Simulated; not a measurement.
**Bi3O4Cl (C2/c): a many-body input that goes wrong, and its mend**

A first try at the G0W0 gap of Bi3O4Cl (C2/c), what the program said, and an input that works.

Calculated with an electronic-structure code; G0W0 on LDA, plane waves, PAW.

### 1. The starting structure

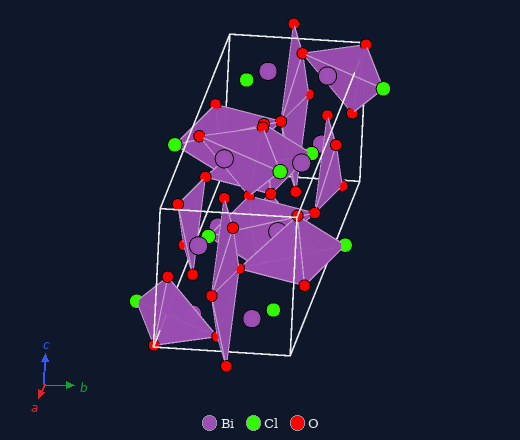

The starting structure, seen slightly off an axis (bismuth purple, chlorine green, oxygen red). This picture shows the conventional cell, with its axes. Bonds to atoms that aren't drawn are left out. Some periodic images of atoms are drawn too.

The cell and positions come from the Crystallography Open Database and are kept as given unless a step says otherwise. Spin-orbit coupling is left out unless a step names it. The default PAW set here is soft_2. Its files were made with PBE.

### 2. First try

input.yaml reads:

```yaml
crystal:
  lattice:
    - [9.6406818171, -2.8238, 0.0]
    - [9.6406818171, 2.8238, 0.0]
    - [-1.5365156966, 0.0, 5.484222887]
  atoms:
    - { symbol: Bi, position: [0.2925, 0.7075, 0.75] }
    - { symbol: Bi, position: [0.7075, 0.2925, 0.25] }
    - { symbol: Bi, position: [0.93879, 0.35443, 0.9332] }
    - { symbol: Bi, position: [0.64557, 0.06121, 0.5668] }
    - { symbol: Bi, position: [0.06121, 0.64557, 0.0668] }
    - { symbol: Bi, position: [0.35443, 0.93879, 0.4332] }
    - { symbol: Cl, position: [0.0, 0.5, 0.5] }
    - { symbol: Cl, position: [0.5, 0.0, 0.0] }
    - { symbol: O, position: [0.055, 0.1312, 0.6074] }
    - { symbol: O, position: [0.8688, 0.945, 0.8926] }
    - { symbol: O, position: [0.945, 0.8688, 0.3926] }
    - { symbol: O, position: [0.1312, 0.055, 0.1074] }
    - { symbol: O, position: [0.4988, 0.6314, 0.4794] }
    - { symbol: O, position: [0.3686, 0.5012, 0.0206] }
    - { symbol: O, position: [0.5012, 0.3686, 0.5206] }
    - { symbol: O, position: [0.6314, 0.4988, 0.9794] }
kpoints:
  mp_grid: { grid: [2, 2, 2] }
hamiltonian:
  xc: lda
scf:
  occupations: { method: fixed }
gw:
  n_empty_bands: 485
  ecut_chi: 10
  qp_bands: [v4, c4]
  qp_kpoints: band_edges
  screening: { model: contour_deformation }
```

The run is started by

```bash
$ dft run input.yaml --threads 3 --pin off --max-ram 92160MiB --backend cuda --events-out ev --progress --plain --runs-dir out --devices 1 --max-vram 13GiB
```

Numbers of over 12 decimals in the logs are rounded to 6 here.

Output:

```text
GPUs: using 1 of 1 available (devices: 1).
Engine: dft, x86_64-unknown-linux-gnu
Pseudopotentials: kind: paw
Pseudopotential: Bi, paw, valence charge 15, recommended cutoff 420 eV (normal), Bi.paw
Pseudopotential: Cl, paw, valence charge 7, recommended cutoff 420 eV (normal), Cl.paw
Pseudopotential: O, paw, valence charge 6, recommended cutoff 420 eV (normal), O.paw
Functional definition: SPW92
  exchange = slater_x
  correlation = pw_c
device memory: the entry about to start is reckoned to put 5.0 GiB on a device that reports 33.6 GiB free (of which the cap on the GPU budget leaves the run 13.0 GiB)
GPU FFT provider: cuFFT
GPU libraries: cuBLAS 13.8.2, cuFFT 12.4.0, cuSOLVER 12.3.4
Crystal: 16 atoms, lattice volume = 298.598 Å³
Basis set: ecut = 420 eV, 5857 PW (Γ)
Bands: 92, of which v1, the nominal top of the filled ones, is band 76 counted from 1 (75 counted from 0)
Symmetry: 4 space group operations
Space group: C2/c (ITA 15), of the structure as read, at distance tolerance 6.7e-5 Å
k-points: 6 of 8
Non-local potential: Bi, projectors of the file, l = 0: 2, l = 1: 2, l = 2: 2, l = 3: 2
Non-local potential: Cl, projectors of the file, l = 0: 2, l = 1: 2, l = 2: 2
Non-local potential: O, projectors of the file, l = 0: 2, l = 1: 2, l = 2: 1
PAW form: soft (Blöchl's): semilocal exchange-correlation on the pseudo side does not see the compensation charge
PAW frozen core: Bi, regenerated for the run's functional, and the local potential with it (the file was generated under x = pbe(κ = 0.804, μ = 0.219515), c = pbe(β = 0.066725))
PAW frozen core: Cl, regenerated for the run's functional, and the local potential with it (the file was generated under x = pbe(κ = 0.804, μ = 0.219515), c = pbe(β = 0.066725))
PAW frozen core: O, regenerated for the run's functional, and the local potential with it (the file was generated under x = pbe(κ = 0.804, μ = 0.219515), c = pbe(β = 0.066725))
PAW one-centre angular grid: Bi, 590 points (default); XC on 64 Gauss nodes
PAW one-centre angular grid: Cl, 110 points (default); XC on 64 Gauss nodes
PAW one-centre angular grid: O, 110 points (default); XC on 64 Gauss nodes
Initial density: superposition of atomic densities (neutral atoms: chi_scale 0, normalization atom), corrected by the library's trained network
Initial wavefunctions: pseudopotential atomic-orbital guess
GPU buffer pool allocated for 207360 grid points (all kernels)
GPU transforms: local potential and band sums: pruned to the plane-wave sphere, on 72×72×40
Functional: x = slater, c = lda
SCF iter   1: F=—  HF=-79044.925265 eV  |F-HF|=—  |Δ(HF+E_count)|=         —  Δρ=1.41e-2  dr2=6.08e-1  ethr=1.77e-3  ⟨swp⟩=5.0  Hψ=1776  notcnv=0  defer=80
preconditioner: auto → Resta (q_TF=auto, 2.438 Å⁻¹)  ε∞=3.4  [insulator: Δε(μ)=2.323 eV  Ē_g=17.222 eV  n_scr=62 (ndim 8)  ℏωp=26.5 eV  f_vac=0.034  ε∞_Penn≈3.4]
SCF iter   2: F=—  HF=-79044.815874 eV  |F-HF|=—  |Δ(HF+E_count)|=   1.09e-1  Δρ=6.70e-3  dr2=1.17e-1  ethr=4.00e-4  ⟨swp⟩=2.5  Hψ=909  notcnv=0  defer=83
SCF iter   3: F=—  HF=-79044.793142 eV  |F-HF|=—  |Δ(HF+E_count)|=   2.27e-2  Δρ=1.98e-3  dr2=8.88e-3  ethr=7.67e-5  ⟨swp⟩=2.0  Hψ=685  notcnv=0  defer=84
SCF iter   4: F=—  HF=-79044.790680 eV  |F-HF|=—  |Δ(HF+E_count)|=   2.46e-3  Δρ=5.04e-4  dr2=7.08e-4  ethr=5.85e-6  ⟨swp⟩=2.3  Hψ=794  notcnv=0  defer=84
SCF iter   5: F=—  HF=-79044.790625 eV  |F-HF|=—  |Δ(HF+E_count)|=   5.44e-5  Δρ=3.52e-4  dr2=3.73e-4  ethr=4.66e-7  ⟨swp⟩=2.0  Hψ=763  notcnv=0  defer=68
SCF iter   6: F=—  HF=-79044.790565 eV  |F-HF|=—  |Δ(HF+E_count)|=   5.98e-5  Δρ=7.11e-5  dr2=1.35e-5  ethr=2.45e-7  ⟨swp⟩=2.0  Hψ=672  notcnv=0  defer=60
SCF iter   7: F=—  HF=-79044.790569 eV  |F-HF|=—  |Δ(HF+E_count)|=   3.85e-6  Δρ=1.78e-5  dr2=1.06e-6  ethr=8.89e-9  ⟨swp⟩=2.2  Hψ=816  notcnv=0  defer=60
[...]
NSCF: frozen V_eff on 6 k-points
G₀W₀ screening: q 1/6
[... further progress lines ...]
device memory: the entry about to start is reckoned to put 1.4 GiB on a device that reports 24.9 GiB free (of which the cap on the GPU budget leaves the run 13.0 GiB)
NSCF: frozen V_eff on 1 k-points
device memory: the entry about to start is reckoned to put 1.4 GiB on a device that reports 25.0 GiB free (of which the cap on the GPU budget leaves the run 13.0 GiB)
NSCF: frozen V_eff on 1 k-points
device memory: the entry about to start is reckoned to put 1.4 GiB on a device that reports 25.0 GiB free (of which the cap on the GPU budget leaves the run 13.0 GiB)
NSCF: frozen V_eff on 1 k-points
SCF converged after 8 iterations
Free energy (F): -79044.790570 eV
Harris-Foulkes:  -79044.790570 eV  (|F-HF|=8.63e-9)
Internal energy: -79044.790570 eV  (E = F + TS)
E sigma→0 (E₀):  -79044.790570 eV
Fermi energy:    7.396617 eV
--- Per-component energies (eV) ---
  E_band       = -741.993986
  E_kinetic    = 3523.944439
  E_local      = -14007.208952  (includes V_loc(G=0)·N_el)
  E_nonlocal   = 3870.204069
  E_hartree    = 4879.864689
  E_xc         = -1694.070443
  E_vxc        = -1855.167738  (∫ρ·V_xc dr)
  E_paw        = -64548.355309  (= ΣΔE_a)
  E_vpaw       = -2033.520070  (= ΣTr[D̂ρ^β])
  E_aug_tail   = 0.016297  (compensation charges beyond the density's cutoff)
  E_ewald      = -11070.312406
  E_core_change = 1.127046  (= ΣΔE_core)
  E_smearing   = -0.000000  (= −TS)
  E_closure    = 0.000000  (closes the sum)
  Σ components = -79044.790570   (vs F -79044.790570, Δ=0.00e0)
--- Band table (eV; the first three rows and the last of 6) ---
  k-point 0: bands = [... 72 lower, 6.6397, 6.7635, 6.8479, 7.1240, 10.1097, 10.3092, 10.5713, 10.9102, ... 12 higher]
  k-point 1: bands = [... 72 lower, 6.7285, 6.7285, 7.0773, 7.0773, 10.4594, 10.4594, 11.2242, 11.2242, ... 12 higher]
  k-point 2: bands = [... 72 lower, 6.5707, 6.6008, 6.7044, 7.3966, 10.4831, 10.9701, 11.1859, 11.2931, ... 12 higher]
  k-point 5: bands = [... 72 lower, 6.7856, 6.7856, 7.0281, 7.0281, 10.8557, 10.8557, 11.2603, 11.2603, ... 12 higher]
--- G₀W₀: contour deformation, 6 samples at zero and on the imaginary axis and 1 off it, 8 q-points, 485 empty bands' worth ---
  eigenvalues of the whole cell's RPA ε∞ on this k-mesh (on a slab, of 1 + 4πα/V) = 6.1279, 6.3026, 6.6040; static W/v taken at q = 0 is 0.155827
  bands read: the sum over 561 bands ends inside a degenerate multiplet in 2 slots, whose members it reads at an even weight; the widest, k=1: bands 561 to 562 (counted from 1) at 1/2 each
  gw.qp_kpoints: band_edges: 6 of 6 stored k-points solved, in 1 pass; an edge of the gap read off the rows below is read off those points alone
    ik  band        ε_KS         Σx   Σc(E_QP)       V_xc       Z   E_QP_lin       E_QP  E_QP is
     0    73      6.6397   -25.2755     3.9621   -20.2661  0.8017     5.5726     5.5925  root
     0    74      6.7635   -23.2825     3.2216   -19.4205  0.8106     6.1168     6.1230  root
     0    75      6.8479   -23.2790     3.0202   -19.8308  0.8162     6.4175     6.4199  root
     0    76      7.1240   -23.8370     3.1254   -20.2136  0.8157     6.6225     6.6259  root
     0    77     10.1097    -9.8750    -3.1232   -14.2267  0.8356    11.3562    11.3382  root
     0    78     10.3092    -9.7639    -3.1787   -14.1215  0.8338    11.5050    11.4880  root
     0    79     10.5713   -11.2250    -3.1240   -15.6581  0.8326    11.9024    11.8803  root
     0    80     10.9102   -10.4838    -3.2687   -15.0139  0.8314    12.1956    12.1717  root
     1    73      6.7285   -23.9028     3.4162   -19.7964  0.8098     6.0309     6.0383  root
     1    74      6.7285   -23.9028     3.4162   -19.7964  0.8098     6.0309     6.0383  root
     1    75      7.0773   -23.8437     3.0596   -20.3290  0.8167     6.6194     6.6221  root
     1    76      7.0773   -23.8437     3.0596   -20.3290  0.8167     6.6194     6.6221  root
     1    77     10.4594   -10.0947    -3.1802   -14.4355  0.8321    11.6368    11.6200  root
     1    78     10.4594   -10.0947    -3.1802   -14.4355  0.8321    11.6368    11.6200  root
[...]
5    76      7.0281   -23.8699     3.0867   -20.3149  0.8153     6.5568     6.5598  root
     5    77     10.8557    -9.8357    -3.3058   -14.2986  0.8283    12.0309    12.0126  root
     5    78     10.8557    -9.8357    -3.3058   -14.2986  0.8283    12.0309    12.0126  root
     5    79     11.2603   -10.6484    -3.3936   -15.3441  0.8249    12.5893    12.5624  root
     5    80     11.2603   -10.6484    -3.3936   -15.3441  0.8249    12.5893    12.5624  root
```

Elapsed: 35 s, on 1 × NVIDIA H100 80GB HBM3 (shared by 6 runs) with 3 threads of AMD EPYC 7R13 (Zen 3), shared host; peak memory 1.7 GiB.

Reading the cycles: dr2 is the Hartree energy of the density residual (eV), the measure of convergence; HF is the Harris–Foulkes estimate of the energy, which meets the free energy F at convergence.

**What went wrong?**

The run ended normally, though the input holds a fault or crude settings.

The fault: screening cutoff of 10 eV. Nearly all local fields and short-range correlation are left out.

It printed a gap of 4.06 eV, which is an artefact of the settings.

### 3. A better input

G0W0 replaces the xc potential by the self-energy, built once from these orbitals. Only a window of levels is corrected, while the sums run over the empty bands that the input names.

Changes to input.yaml since step 2:

```diff
@@ -23,3 +23,3 @@
 kpoints:
-  mp_grid: { grid: [2, 2, 2] }
+  mp_grid: { grid: [4, 4, 4] }
 hamiltonian:
@@ -29,4 +29,4 @@
 gw:
-  n_empty_bands: 485
-  ecut_chi: 10
+  n_empty_bands: 467
+  ecut_chi: 78
   qp_bands: [v4, c4]
```

Output:

```text
GPUs: using 1 of 1 available (devices: 1).
[...]
GPU FFT provider: cuFFT
GPU libraries: cuBLAS 13.8.2, cuFFT 12.4.0, cuSOLVER 12.3.4
Crystal: 16 atoms, lattice volume = 298.598 Å³
Basis set: ecut = 420 eV, 5857 PW (Γ)
Bands: 92, of which v1, the nominal top of the filled ones, is band 76 counted from 1 (75 counted from 0)
[... 1 set-up line as in the run before ...]
[...]
k-points: 24 of 64
[...]
GPU buffer pool allocated for 207360 grid points (all kernels)
[...]
SCF iter   1: F=—  HF=-79045.018776 eV  |F-HF|=—  |Δ(HF+E_count)|=         —  Δρ=1.42e-2  dr2=6.17e-1  ethr=1.77e-3  ⟨swp⟩=5.0  Hψ=7217  notcnv=0  defer=322
[...]
SCF iter   8: F=-79044.878331 eV  HF=-79044.878331 eV  |F-HF|=8.37e-9  |Δ(HF+E_count)|=   4.49e-7  Δρ=2.75e-6  dr2=2.79e-8  ethr=6.58e-11  ⟨swp⟩=9.0  Hψ=10221  notcnv=0
SCF 1 converged in 8 iterations: F = -79044.878331 eV  dr2 = 2.79e-8
[...]
0    73      6.6346   -25.2168     4.8018   -20.2782  0.7258     6.4975     6.4978  root
     0    74      6.7635   -23.2182     3.7205   -19.4047  0.7453     6.6704     6.6706  root
     0    75      6.8433   -23.2576     3.3115   -19.8560  0.7513     6.7530     6.7532  root
     0    76      7.1283   -23.7784     3.5231   -20.2165  0.7507     7.0894     7.0894  root
     0    77     10.1107    -9.9574    -3.3480   -14.2304  0.8104    11.0447    11.0357  root
     0    78     10.3092    -9.8519    -3.3561   -14.1227  0.8088    11.2330    11.2239  root
     0    79     10.5710   -11.3398    -3.2684   -15.6623  0.8036    11.6371    11.6251  root
     0    80     10.9148   -10.5910    -3.4572   -15.0121  0.8089    11.8894    11.8787  root
[...]
23    77     10.8550    -9.9244    -3.4228   -14.3001  0.8002    11.8191    11.8079  root
    23    78     10.8550    -9.9244    -3.4228   -14.3001  0.8002    11.8191    11.8079  root
    23    79     11.2589   -10.7097    -3.5746   -15.3396  0.7944    12.3297    12.3141  root
    23    80     11.2589   -10.7097    -3.5746   -15.3396  0.7944    12.3297    12.3141  root
[key lines of the parts left out:]
SCF converged after 8 iterations
Free energy (F): -79044.878331 eV
Fermi energy:    7.401679 eV
```

Elapsed: 5.3 min, on 1 × NVIDIA H100 80GB HBM3 (shared by 6 runs) with 3 threads; peak memory 3.6 GiB; 9.2 min of CPU time.

This step gave:

```
bands summed                                 : 543
RPA ε∞ on this mesh (eigenvalues)            : 5.364, 5.398, 5.588
plane waves in the screening matrix          : 461
q-points in the mesh                         : 64
G0W0 gap on the mesh                         : 3.339 eV
k of the valence top                         : 0, -0.5, 0
k of the conduction bottom                   : -0.5, -0.5, 0
starting gap on the mesh                     : 2.476 eV
Z at the valence top                         : 0.7519
Z at the conduction bottom                   : 0.8157
least direct G0W0 gap on the computed points : 3.401 eV
```

The gap on the mesh goes from 2.48 eV to 3.34 eV, a correction of +0.86 eV. Between the two edge states, bare exchange in place of the xc potential would open the gap by 7.58 eV, and correlation takes back 6.71 eV.

### 4. Summary of results

| Item | Value |
| --- | --- |
| first try | converged after 35 s |
| better run | G0W0 gap on the mesh 3.34 eV (4×4×4 mesh, 467 empty bands, screening to 78 eV) |

What this shows: The second run differs in: mesh, empty bands and screening cutoff (eV). Bands and cutoff are finite, so the gap is not at the basis limit. The miss can reach some tenths of an eV and take either sign; the mesh is an error of its own. Where an edge is built on 6p states of lead, bismuth or thallium, scalar-relativistic gaps usually stand too wide, by a few tenths to over one eV. The many-body steps are scalar-relativistic: spin-orbit coupling is not in them.

[Paths, hosts, dates, memory and timing lines, banners, echoed tables and standing remarks are left out of the program output.]

[Logs are printed without paths, hosts, clocks, repeated set-up lines and the standing remarks that a program may print on its own settings, such as how far it seeks lower states.]

[Runs of the session that timed out or met a known fault of the program may be left out.]

[Cells called generated may have been cut or substituted from an entry of the Crystallography Open Database or the Materials Project.]

[Hosts, paths, dates, database ids (printed as entryN), source tags and the programs' standing remarks are cut or masked in the printed files.]
